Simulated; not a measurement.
# PtSe₂: what Al Kα photoemission sees of the valence band

Sudovikovite (PtSe₂) in the trigonal space group P3̄m1; a = 3.724 Å and c = 5.062 Å. A PBEsol calculation by the program (a plane-wave cutoff of 420 eV and 12 × 12 × 6 k-points); the density of states was taken on 12 × 12 × 8 k-points. Each shell's density of states is weighted with its atomic cross section and its angular factor (unpolarised light, analyser at 45°) and broadened (Gaussian of 0.45 eV, Lorentzian of 0.05 eV growing by 0.03 eV per eV of depth).

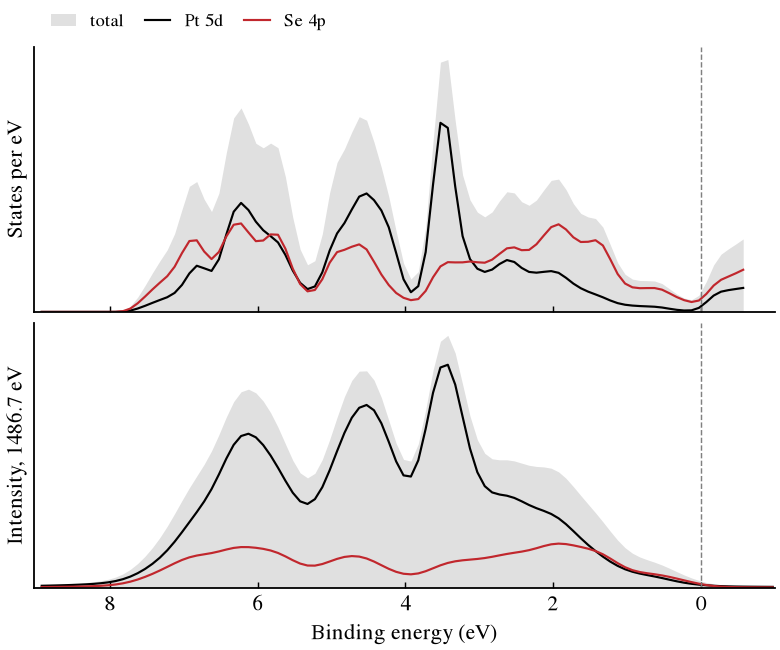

Of the filled states in the plot 47 % are Pt 5d, but they give 75 % of the intensity that these states yield at 1486.7 eV, since their cross section per electron is the larger one. In the plot the spectrum peaks at 3.4 eV (Pt 5d, 88 %), 4.5 eV (Pt 5d, 84 %) and 6.1 eV (Pt 5d, 78 %). Deeper filled states (mostly Se 4s, near 14.3 eV) aren't shown.

Kohn–Sham levels stand in for ionisation energies here, which is an approximation. The run has no spin–orbit coupling, which matters for Pt.

Run time: 4.2 s on 4 threads of Intel Xeon Platinum 8375C at 2.90GHz (Ice Lake), shared host (SCF and DOS, PBEsol, PtSe2, 3 atoms, k-mesh 12×12×6, cutoff 420 eV, dense mesh 12×12×8).
